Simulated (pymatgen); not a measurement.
# Simulated X-ray powder pattern of FeNi₃

FeNi₃ is cubic, space group Pm3̄m (No. 221). What is shown is a simulation from the crystal structure: Cu Kα radiation (1.5418 Å), from 10° to 150°, kinematic theory, B factors of 0.7 to 0.8 Å². Lines under 1 % of the strongest are left out.

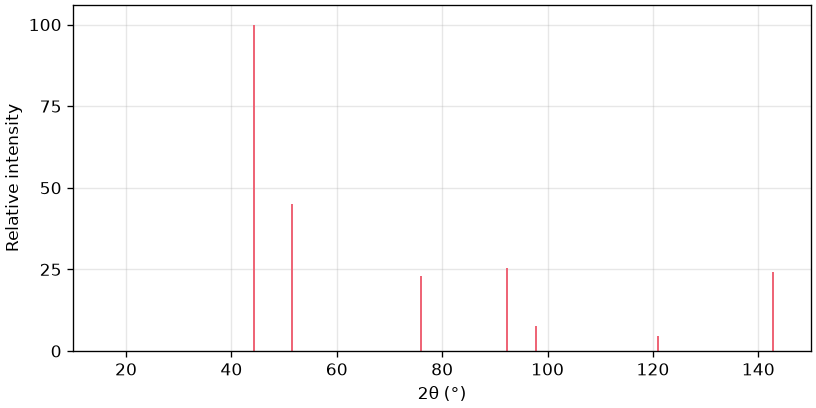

## Questions

1. What d belongs to the highest line, at 2θ = 44.25°?
2. Where would the line at 92.32° stand with Mo Kα radiation (0.71073 Å)?
3. The line at 92.32° is (311). How long is the edge of the cubic cell?

## Answers

1. d = λ / (2 sin θ) = 1.5418 / (2 × sin 22.125°) = 2.047 Å; the planes are (111).
2. The spacing stays at 1.069 Å, so sin θ = 0.71073 / (2 × 1.069) = 0.3324 and 2θ = 38.8°.
3. a = d√11 = 1.069 × 3.317 = 3.55 Å.

The run (pymatgen, X-ray powder pattern, FeNi3) took 2.2 s on 1 thread of Arm Neoverse N1, shared host.
